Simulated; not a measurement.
## The (110) face of bcc W (6-atom slab): surface electronic structure

Aim: the bands that angle-resolved photoemission would see on the (110) face of bcc W (6-atom slab), and the vacuum level. Spin–orbit coupling is left out of the bands unless a step names it.

From the literature, measured:
- Work function, clean W(110), literature thermionic value: 5.25 eV (thermionic emission (literature); single crystal used for calibration; Literature thermionic value used here to calibrate the spectrometer). Quoted in “Viable thermionic emission from graphene-covered metals”, 2012, arxiv:1204.5260.
- Band energy, binding energy below Fermi level of the Dirac-like surface resonance crossing at surface Gamma (kx = 0, ky = 0): 1.25 eV (spin-resolved time-of-flight momentum microscopy (ARPES); clean W(110) single-crystal surface; Surface resonance overlapping bulk bands, not a true gap state; crossing energy read from momentum-microscopy band sections.). “Spin texture of time-reversal symmetry invariant surface states on W(110)”, 2016, pmc:4942615.
- Work function, clean W(110): 5.22 eV (Literature experimental value quoted in the paper's theory part, without source or temperature). Quoted in “Observation of hydrogen-induced Dzyaloshinskii-Moriya interaction and reversible switching of magnetic chirality”, 2021, arxiv:2103.01166.

Main program and level: unnamed code; DFT, PBEsol, plane-wave PAW, scalar-relativistic; PAW set soft_1.

## Step 1: The structure

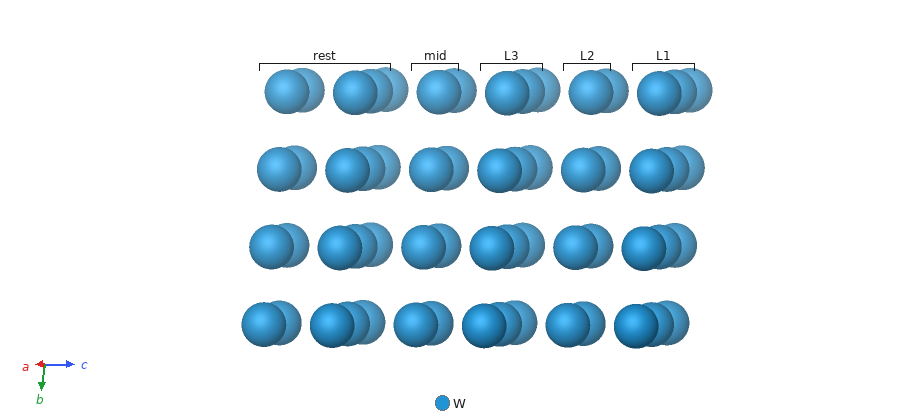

Start, viewed from the side, with the c axis across the page; tungsten blue. 2×3×1 cells are drawn. Some periodic images of atoms are drawn too.

The cell holds 6 atoms: 6 W. Cell: a = 3.165 Å, b = 2.741 Å, c = 25.190 Å, α = 90.0°, β = 90.0°, γ = 54.7°. It derives from W. How the cell was made: stoichiometric; both faces alike; layers: 6. Regions: L1, 1 atom (1 W); L2, 1 atom (1 W); L3, 1 atom (1 W); mid, 1 atom (1 W); rest, 2 atoms (2 W). Vacuum lies along c.

## Step 2: Relaxation

The cut or typed positions aren't at rest, and spectra shift with geometry, so the relaxation comes first. 2 atoms are held to stand for the bulk.

File input.yaml:

```yaml
crystal:
  lattice:
    - [3.165, 0.0, 0.0]
    - [1.5825, 2.2379929625, 0.0]
    - [0.0, 0.0, 25.1899648123]
  atoms:
    - { symbol: W, position: [0.0, 0.0, 0.722111561] }
    - { symbol: W, position: [0.5, 0.0, 0.633266937] }
    - { symbol: W, position: [0.0, 0.0, 0.544422312] }
    - { symbol: W, position: [0.5, 0.0, 0.455577688] }
    - { symbol: W, position: [0.0, 0.0, 0.366733063] }
    - { symbol: W, position: [0.5, 0.0, 0.277888439] }
kpoints:
  mp_grid: { grid: [14, 14, 1] }
scf:
  occupations: { method: fermi_dirac, width: 0.05 }
  n_extra_bands: 8
hamiltonian:
  xc: pbesol
  pseudopotentials: { kind: paw, paw: { folder: soft_1 }, xc_functional: pbe }
output:
  forces: true
  write_potential: true
  volumetric_format: []
relax:
  f_tol: 0.03
  max_steps: 45
  constraints: [{ sites: [2, 3] }]
```

Started as:

```
> dft run input.yaml --threads 4 --pin off --max-ram 11264MiB --backend cpu --events-out ev --progress --plain --runs-dir out
```

Numbers of over 12 decimals in the logs are rounded to 6 here.

The log of the run:

```text
scf.n_extra_bands = 8 over 42 filled bands (N_el = 84.0): the run solves 50 bands
Engine: dft, x86_64-unknown-linux-gnu
Pseudopotentials: kind: paw
Pseudopotential: W, paw, valence charge 14, recommended cutoff 420 eV (normal), soft_1/W.paw
Functional definition: PBEsol
  exchange = pbesol_x
  correlation = pbesol_c
Crystal: 6 atoms, lattice volume = 178.427 Å³
Basis set: ecut = 420 eV, 3543 PW (Γ), exchange–correlation on 48×40×360 points (8 copies of the dense FFT grid, shifted against one another)
Bands: 50, of which v1, the nominal top of the filled ones, is band 42 counted from 1 (41 counted from 0)
Symmetry: 8 space group operations
Space group: Cmme (ITA 67), of the structure as read, at distance tolerance 5.6e-5 Å
k-points: 57 of 196
Non-local potential: W, projectors of the file, l = 0: 3, l = 1: 2, l = 2: 2, l = 3: 1
PAW form: soft (Blöchl's): semilocal exchange-correlation on the pseudo side does not see the compensation charge
PAW frozen core: W, regenerated for the run's functional, and the local potential with it (the file was generated under x = pbe(κ = 0.804, μ = 0.219515), c = pbe(β = 0.066725))
PAW one-centre angular grid: W, 590 points (default); XC on 64 Gauss nodes
Initial density: superposition of atomic densities (neutral atoms: chi_scale 0, normalization atom)
Initial wavefunctions: pseudopotential atomic-orbital guess
Functional: x = pbesol(κ = 0.804, μ = 0.123457), c = pbesol(β = 0.046)
SCF iter   1: F=—  HF=-61544.664633 eV  |F-HF|=—  |Δ(HF+E_count)|=         —  Δρ=5.03e-2  dr2=2.30e1  ethr=3.10e-3  ⟨swp⟩=9.8  Hψ=13974  notcnv=0
preconditioner: auto → LDOS  [metal: Δε(μ)=0.050 eV  Ē_g=5.134 eV  σ=0.050 eV  W_gap=0.24  n_scr=18 (ndim 8)  ℏωp=16.7 eV  f_vac=0.400  D(μ)=3.33/eV (n_scr^D=14)  β→1.0]
SCF iter   2: F=—  HF=-61543.227689 eV  |F-HF|=—  |Δ(HF+E_count)|=    1.44e0  Δρ=2.85e-2  dr2=8.76e0  ethr=3.10e-3  ⟨swp⟩=4.2  Hψ=7243  notcnv=0  defer=38
SCF iter   3: F=—  HF=-61542.308525 eV  |F-HF|=—  |Δ(HF+E_count)|=   9.19e-1  Δρ=5.86e-3  dr2=1.76e-1  ethr=3.10e-3  ⟨swp⟩=3.7  Hψ=6142  notcnv=0  defer=43
SCF iter   4: F=—  HF=-61542.268012 eV  |F-HF|=—  |Δ(HF+E_count)|=   4.05e-2  Δρ=1.74e-3  dr2=1.03e-2  ethr=2.09e-4  ⟨swp⟩=3.3  Hψ=6097  notcnv=0  defer=44
SCF iter   5: F=—  HF=-61542.267514 eV  |F-HF|=—  |Δ(HF+E_count)|=   4.98e-4  Δρ=5.98e-4  dr2=1.41e-3  ethr=1.22e-5  ⟨swp⟩=2.8  Hψ=5020  notcnv=0  defer=44
SCF iter   6: F=—  HF=-61542.267373 eV  |F-HF|=—  |Δ(HF+E_count)|=   1.41e-4  Δρ=1.83e-4  dr2=1.53e-4  ethr=1.68e-6  ⟨swp⟩=2.8  Hψ=4935  notcnv=0  defer=44
SCF iter   7: F=—  HF=-61542.267390 eV  |F-HF|=—  |Δ(HF+E_count)|=   1.72e-5  Δρ=7.13e-5  dr2=3.40e-5  ethr=1.82e-7  ⟨swp⟩=2.4  Hψ=4100  notcnv=0  defer=44
SCF iter   8: F=-61542.267395 eV  HF=-61542.267395 eV  |F-HF|=4.53e-7  |Δ(HF+E_count)|=   5.44e-6  Δρ=1.69e-5  dr2=1.57e-6  ethr=2.68e-8  ⟨swp⟩=14.0  Hψ=26162  notcnv=0
SCF 1 converged in 8 iterations: F = -61542.267395 eV  dr2 = 1.57e-6
  Residual-converged pass: ⟨swp⟩=1.0  Hψ=3079  notcnv=0  max |occ|·‖R‖ = 7.1e-9 eV (tolerance 1.0e-8 eV)  dr2=1.57e-6  dr2_onsite=5.88e-9  max |Δocc| = 3.6e-10
  greatest PAW one-centre occupation: 0.999 electrons in one spin orbital (limit 2), on the W atom at site 3 (counted from 0), in its partial waves of l = 0
relax step   1: F+E_penalty+E_count = -61542.26739470 eV  Δ(F+E_penalty+E_count) = +0.000e0 eV  max|allowed force component| = 8.613e-1 eV/Å  Δτ_max = 0.0000 Å  (8 SCF iters, dr2 threshold 2.25e-5 eV, accepted)
Initial density: handed on by an earlier stage of this run
Initial wavefunctions: those handed on with the density
iter 1 solved again at ethr=2.15e-3 eV; its pass at ethr=3.10e-3 eV (dr2=1.81e0 eV) is discarded
SCF iter   1: F=—  HF=-61542.376963 eV  |F-HF|=—  |Δ(HF+E_count)|=         —  Δρ=1.68e-2  dr2=1.82e0  ethr=2.15e-3  ⟨swp⟩=1.5  Hψ=11023  notcnv=0  defer=4
preconditioner: auto → LDOS  [metal: Δε(μ)=0.014 eV  Ē_g=4.981 eV  σ=0.050 eV  W_gap=0.07  n_scr=18 (ndim 8)  ℏωp=16.7 eV  f_vac=0.422  D(μ)=3.79/eV (n_scr^D=14)  β→1.0]
SCF iter   2: F=—  HF=-61542.320178 eV  |F-HF|=—  |Δ(HF+E_count)|=   5.68e-2  Δρ=1.10e-2  dr2=9.28e-1  ethr=2.15e-3  ⟨swp⟩=3.6  Hψ=6077  notcnv=0  defer=11
SCF iter   3: F=—  HF=-61542.162206 eV  |F-HF|=—  |Δ(HF+E_count)|=   1.58e-1  Δρ=2.56e-3  dr2=3.18e-2  ethr=1.11e-3  ⟨swp⟩=3.1  Hψ=5371  notcnv=0  defer=46
SCF iter   4: F=—  HF=-61542.154640 eV  |F-HF|=—  |Δ(HF+E_count)|=   7.57e-3  Δρ=7.43e-4  dr2=1.59e-3  ethr=3.79e-5  ⟨swp⟩=3.0  Hψ=5488  notcnv=0  defer=46
SCF iter   5: F=—  HF=-61542.154953 eV  |F-HF|=—  |Δ(HF+E_count)|=   3.13e-4  Δρ=2.44e-4  dr2=2.21e-4  ethr=1.89e-6  ⟨swp⟩=2.5  Hψ=4615  notcnv=0  defer=46
SCF iter   6: F=-61542.154999 eV  HF=-61542.155008 eV  |F-HF|=9.78e-6  |Δ(HF+E_count)|=   5.53e-5  Δρ=8.40e-5  dr2=2.61e-5  ethr=5.52e-8  ⟨swp⟩=12.6  Hψ=28759  notcnv=0
SCF 2 converged in 6 iterations: F = -61542.154999 eV  dr2 = 2.61e-5
  greatest PAW one-centre occupation: 0.999 electrons in one spin orbital (limit 2), on the W atom at site 4 (counted from 0), in its partial waves of l = 0
relax step   2: F+E_penalty+E_count = -61542.15499862 eV  Δ(F+E_penalty+E_count) = +1.124e-1 eV  max|allowed force component| = 1.754e0 eV/Å  Δτ_max = 0.1948 Å  (6 SCF iters, dr2 threshold 4.64e-5 eV, rejected (line search))
iter 1 solved again at ethr=6.39e-4 eV; its pass at ethr=3.10e-3 eV (dr2=5.37e-1 eV) is discarded
SCF iter   1: F=—  HF=-61542.418896 eV  |F-HF|=—  |Δ(HF+E_count)|=         —  Δρ=9.09e-3  dr2=5.36e-1  ethr=6.39e-4  ⟨swp⟩=1.8  Hψ=9717  notcnv=0  defer=40
preconditioner: auto → LDOS  [metal: Δε(μ)=0.026 eV  Ē_g=4.831 eV  σ=0.050 eV  W_gap=0.13  n_scr=18 (ndim 8)  ℏωp=16.7 eV  f_vac=0.412  D(μ)=3.48/eV (n_scr^D=14)  β→1.0]
SCF iter   2: F=—  HF=-61542.401525 eV  |F-HF|=—  |Δ(HF+E_count)|=   1.74e-2  Δρ=6.17e-3  dr2=3.22e-1  ethr=6.38e-4  ⟨swp⟩=4.0  Hψ=6156  notcnv=0  defer=40
SCF iter   3: F=—  HF=-61542.353327 eV  |F-HF|=—  |Δ(HF+E_count)|=   4.82e-2  Δρ=1.21e-3  dr2=7.73e-3  ethr=3.83e-4  ⟨swp⟩=2.9  Hψ=4781  notcnv=0  defer=44
SCF iter   4: F=—  HF=-61542.352087 eV  |F-HF|=—  |Δ(HF+E_count)|=   1.24e-3  Δρ=3.63e-4  dr2=4.52e-4  ethr=9.20e-6  ⟨swp⟩=2.7  Hψ=5063  notcnv=0  defer=44
SCF iter   5: F=—  HF=-61542.352094 eV  |F-HF|=—  |Δ(HF+E_count)|=   6.88e-6  Δρ=1.16e-4  dr2=3.81e-5  ethr=5.38e-7  ⟨swp⟩=2.9  Hψ=4751  notcnv=0  defer=44
SCF iter   6: F=—  HF=-61542.352182 eV  |F-HF|=—  |Δ(HF+E_count)|=   8.83e-5  Δρ=3.39e-5  dr2=3.87e-6  ethr=4.53e-8  ⟨swp⟩=2.8  Hψ=4663  notcnv=0  defer=44
SCF iter   7: F=—  HF=-61542.352184 eV  |F-HF|=—  |Δ(HF+E_count)|=   1.46e-6  Δρ=9.71e-6  dr2=1.94e-7  ethr=4.61e-9  ⟨swp⟩=2.5  Hψ=4334  notcnv=0  defer=44
SCF iter   8: F=-61542.352184 eV  HF=-61542.352184 eV  |F-HF|=4.02e-9  |Δ(HF+E_count)|=   2.65e-7  Δρ=2.57e-6  dr2=3.13e-8  ethr=1.19e-10  ⟨swp⟩=11.9  Hψ=22322  notcnv=0
SCF 3 converged in 8 iterations: F = -61542.352184 eV  dr2 = 3.13e-8
relax step   3: F+E_penalty+E_count = -61542.35218402 eV  Δ(F+E_penalty+E_count) = -8.479e-2 eV  max|allowed force component| = 2.806e-1 eV/Å  Δτ_max = 0.0949 Å  (8 SCF iters, accepted)
SCF iter   1: F=—  HF=-61542.363074 eV  |F-HF|=—  |Δ(HF+E_count)|=         —  Δρ=3.67e-3  dr2=1.71e-1  ethr=1.04e-3  ⟨swp⟩=3.3  Hψ=5160  notcnv=0  defer=46
preconditioner: auto → LDOS  [metal: Δε(μ)=0.011 eV  Ē_g=4.866 eV  σ=0.050 eV  W_gap=0.05  n_scr=18 (ndim 8)  ℏωp=16.7 eV  f_vac=0.417  D(μ)=3.47/eV (n_scr^D=14)  β→1.0]
SCF iter   2: F=—  HF=-61542.358262 eV  |F-HF|=—  |Δ(HF+E_count)|=   4.81e-3  Δρ=1.37e-3  dr2=1.93e-2  ethr=2.03e-4  ⟨swp⟩=2.2  Hψ=3975  notcnv=0  defer=44
SCF iter   3: F=—  HF=-61542.356399 eV  |F-HF|=—  |Δ(HF+E_count)|=   1.86e-3  Δρ=6.22e-4  dr2=2.95e-3  ethr=2.30e-5  ⟨swp⟩=3.2  Hψ=5519  notcnv=0  defer=44
SCF iter   4: F=—  HF=-61542.355926 eV  |F-HF|=—  |Δ(HF+E_count)|=   4.73e-4  Δρ=9.45e-5  dr2=2.31e-5  ethr=3.52e-6  ⟨swp⟩=2.4  Hψ=4133  notcnv=0  defer=44
SCF iter   5: F=—  HF=-61542.355931 eV  |F-HF|=—  |Δ(HF+E_count)|=   4.83e-6  Δρ=3.18e-5  dr2=5.61e-6  ethr=5.86e-9  ⟨swp⟩=14.1  Hψ=29459  notcnv=0
SCF iter   6: F=-61542.355931 eV  HF=-61542.355931 eV  |F-HF|=1.69e-7  |Δ(HF+E_count)|=   2.19e-7  Δρ=9.88e-6  dr2=5.35e-7  ethr=5.86e-9  ⟨swp⟩=12.9  Hψ=23881  notcnv=0
SCF 4 converged in 6 iterations: F = -61542.355931 eV  dr2 = 5.35e-7
relax step   4: F+E_penalty+E_count = -61542.35593078 eV  Δ(F+E_penalty+E_count) = -3.747e-3 eV  max|allowed force component| = 8.994e-2 eV/Å  Δτ_max = 0.0334 Å  (6 SCF iters, dr2 threshold 4.92e-6 eV, accepted)
SCF iter   1: F=—  HF=-61542.358147 eV  |F-HF|=—  |Δ(HF+E_count)|=         —  Δρ=1.47e-3  dr2=2.62e-2  ethr=3.58e-4  ⟨swp⟩=2.1  Hψ=4402  notcnv=0  defer=44
preconditioner: auto → LDOS  [metal: Δε(μ)=0.017 eV  Ē_g=4.848 eV  σ=0.050 eV  W_gap=0.09  n_scr=18 (ndim 8)  ℏωp=16.7 eV  f_vac=0.417  D(μ)=3.49/eV (n_scr^D=14)  β→1.0]
SCF iter   2: F=—  HF=-61542.357494 eV  |F-HF|=—  |Δ(HF+E_count)|=   6.52e-4  Δρ=5.35e-4  dr2=2.94e-3  ethr=3.12e-5  ⟨swp⟩=1.9  Hψ=3603  notcnv=0  defer=44
SCF iter   3: F=—  HF=-61542.357240 eV  |F-HF|=—  |Δ(HF+E_count)|=   2.54e-4  Δρ=2.23e-4  dr2=4.52e-4  ethr=3.50e-6  ⟨swp⟩=2.5  Hψ=4229  notcnv=0  defer=44
SCF iter   4: F=—  HF=-61542.357187 eV  |F-HF|=—  |Δ(HF+E_count)|=   5.33e-5  Δρ=3.25e-5  dr2=3.09e-6  ethr=5.38e-7  ⟨swp⟩=3.0  Hψ=4722  notcnv=0  defer=44
SCF iter   5: F=—  HF=-61542.357264 eV  |F-HF|=—  |Δ(HF+E_count)|=   7.71e-5  Δρ=1.32e-5  dr2=6.95e-7  ethr=3.67e-9  ⟨swp⟩=2.9  Hψ=5692  notcnv=0  defer=44
SCF iter   6: F=—  HF=-61542.357264 eV  |F-HF|=—  |Δ(HF+E_count)|=   1.06e-7  Δρ=5.18e-6  dr2=1.35e-7  ethr=8.28e-10  ⟨swp⟩=2.4  Hψ=4133  notcnv=0  defer=44
SCF iter   7: F=-61542.357264 eV  HF=-61542.357264 eV  |F-HF|=7.34e-9  |Δ(HF+E_count)|=   2.72e-8  Δρ=1.60e-6  dr2=1.58e-8  ethr=1.19e-10  ⟨swp⟩=11.4  Hψ=21214  notcnv=0
SCF 5 converged in 7 iterations: F = -61542.357264 eV  dr2 = 1.58e-8
relax step   5: F+E_penalty+E_count = -61542.35726392 eV  Δ(F+E_penalty+E_count) = -1.333e-3 eV  max|allowed force component| = 2.580e-3 eV/Å  Δτ_max = 0.0130 Å  (7 SCF iters, accepted)
NSCF: frozen V_eff on 57 k-points
the band table was solved once a step of the walk had ended and its energy, with any forces and stress, was formed, with the checks that follow a solve (13625 applications of the Hamiltonian). They found nothing against the state; the energy, forces and stress were not computed again (output.eigenvalues in the input reference)
WARN: The output density's exchange-correlation potential varies sharply where the density is thin. Do not read a vacuum level from v_tot or v_xc, or from such a field of the output density. On a cell that repeats whose density bears no net charge and no dipole along the vacuum's axis use v_es (v_loc + v_h of the components); under efield.dipole_correction with no amplitude use v_es + v_field, which holds any externa [...]
SCF converged after 7 iterations
Free energy (F): -61542.357264 eV
Harris-Foulkes:  -61542.357264 eV  (|F-HF|=7.34e-9)
Internal energy: -61542.328504 eV  (E = F + TS)
E sigma→0 (E₀):  -61542.342884 eV
Entropy (-TS):   -0.028760 eV (-4.793 meV/atom)
Fermi energy:    9.680026 eV
--- Per-component energies (eV) ---
  E_band       = -1569.481052
  E_kinetic    = 2527.747221
  E_local      = -89970.733458  (includes V_loc(G=0)·N_el)
  E_nonlocal   = -135.359313
  E_hartree    = 44189.672920
  E_xc         = -1592.477460
  E_vxc        = -1382.747386  (∫ρ·V_xc dr)
  E_paw        = -50707.837602  (= ΣΔE_a)
  E_vpaw       = -987.708375  (= ΣTr[D̂ρ^β])
  E_aug_tail   = 0.000895  (compensation charges beyond the density's cutoff)
  E_ewald      = 34145.327147
  E_core_change = 1.331146  (= ΣΔE_core)
  E_smearing   = -0.028760  (= −TS)
  E_closure    = -0.000000  (closes the sum)
  Σ components = -61542.357264   (vs F -61542.357264, Δ=0.00e0)
--- Forces (eV/Å), atoms counted from 1 ---
  atom   1  W      0.00000000     0.00000000    -0.00064098
  atom   2  W      0.00000000     0.00000000     0.00258003
  atom   3  W      0.00000000     0.00000000    -0.12432916
  atom   4  W      0.00000000     0.00000000     0.12432916
  atom   5  W      0.00000000     0.00000000    -0.00258003
  atom   6  W      0.00000000     0.00000000     0.00064098
  max |Σ_I F_I| component: 4.23e-18 eV/Å
--- Band table (eV; the first three rows and the last of 57) ---
  k-point 0: bands = [... 38 lower, 8.4603, 8.4659, 8.5185, 8.5419, 9.1917, 9.8075, 10.4293, 10.5432, ... 4 higher]
  k-point 1: bands = [... 38 lower, 8.4499, 8.4851, 8.4890, 8.5820, 9.1003, 9.3457, 9.6850, 10.4486, ... 4 higher]
  k-point 2: bands = [... 38 lower, 8.3247, 8.3919, 8.5963, 8.6603, 9.0133, 9.0845, 9.3135, 9.5485, ... 4 higher]
  k-point 56: bands = [... 38 lower, 7.9072, 8.0994, 8.4988, 8.7209, 9.0923, 9.7733, 10.7735, 11.1461, ... 4 higher]
--- Relaxed structure (5 steps of the walk, 4 accepted, 0 SCFs on fresh bases) ---
  F+E_penalty+E_count = -61542.35726392 eV   max|allowed force component| = 2.580e-3 eV/Å
  atoms:
    - { symbol: W, position: [0.0, 0.0, 0.717891] }
    - { symbol: W, position: [0.5, 0.0, 0.632919] }
    - { symbol: W, position: [0.0, 0.0, 0.544422312] }
    - { symbol: W, position: [0.5, 0.0, 0.455578] }
    - { symbol: W, position: [0, 0.0, 0.367081] }
    - { symbol: W, position: [0.5, 0, 0.282109] }
```

It took 24 s on 4 threads of Intel Xeon 6975P-C (Granite Rapids), shared host; peak memory 0.76 GiB.

Relaxation path:

```tsv
step	energy less that of the first step (eV)	largest force component (eV/Å)
1	0.0000	0.8613
2	0.1124	1.7537
3	-0.0848	0.2806
4	-0.0885	0.0899
5	-0.0899	0.0026
```

Relaxation step 2 was tried and not accepted.

Forces are held to the 8 operations that the run works with; a distortion that breaks them can't arise in this run.

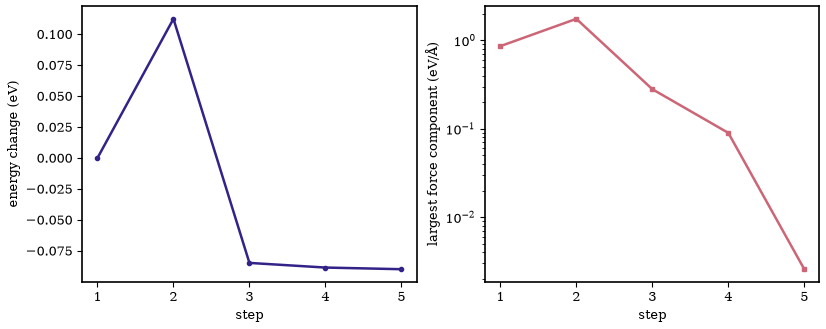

Energy and largest force along the relaxation.

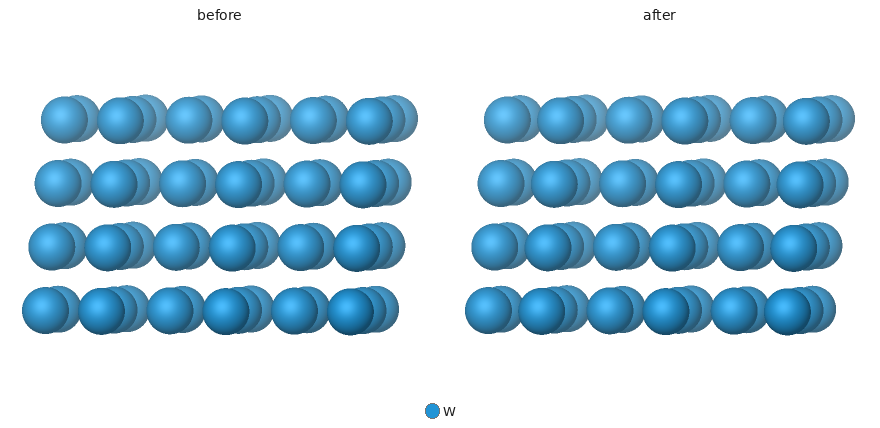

The structure before and after the relaxation, drawn at the same scale.

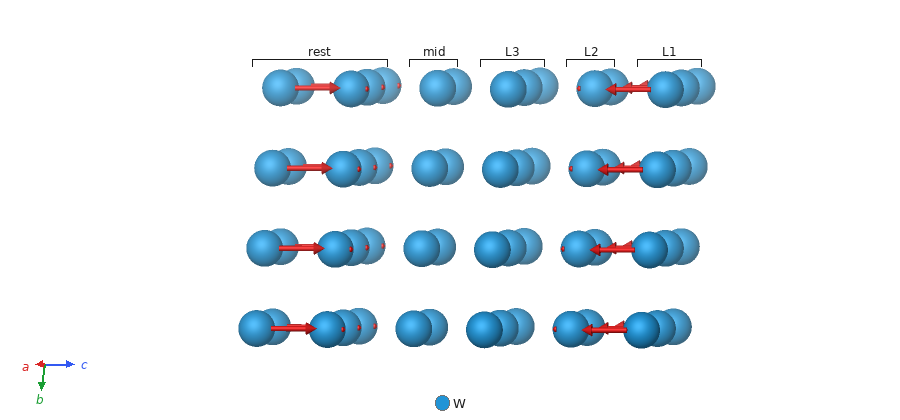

Displacements in the relaxation, exaggerated; the longest in the cell stands for 0.11 Å. 2×3×1 cells are drawn. Some periodic images of atoms are drawn too.

The atoms that moved most (Å):

```tsv
atom	dx	dy	dz	length
W1	0.000	0.000	-0.106	0.106
W6	0.000	0.000	0.106	0.106
W5	0.000	0.000	0.009	0.009
W2	0.000	0.000	-0.009	0.009
```

The relaxed structure:

```xyz
6
Lattice="3.1650 0.0000 0.0000 1.5825 2.2380 0.0000 0.0000 0.0000 25.1900" Properties=species:S:1:pos:R:3
W     0.0000    0.0000   18.0837
W     1.5825    0.0000   15.9432
W     0.0000    0.0000   13.7140
W     1.5825    0.0000   11.4760
W     0.0000    0.0000    9.2467
W     1.5825    0.0000    7.1063
```

Numbers from this step:

- free energy: -61542.3573 eV
- energy at zero smearing: -61542.3429 eV
- smearing term TS: 0.02876 eV
- Fermi energy: 9.680 eV
- symmetry operations: 8
- work function, upper face: 4.859 eV
- work function, lower face: 4.859 eV

The relaxation ends 15 meV an atom lower, with a largest force component of 0.0026 eV/Å on the free atoms.

[end of part 1 of 2]

[Logs are printed without paths, hosts, clocks, repeated set-up lines and the standing remarks that a program may print on its own settings, such as how far it seeks lower states.]

[Hosts, paths, dates, database ids (printed as entryN), source tags and the programs' standing remarks are cut or masked in the printed files.]

[Maps of the electrostatic potential energy from the program leave out the sawtooth potential of an applied field or a dipole correction, so their vacuum need not be flat; work functions include it.]
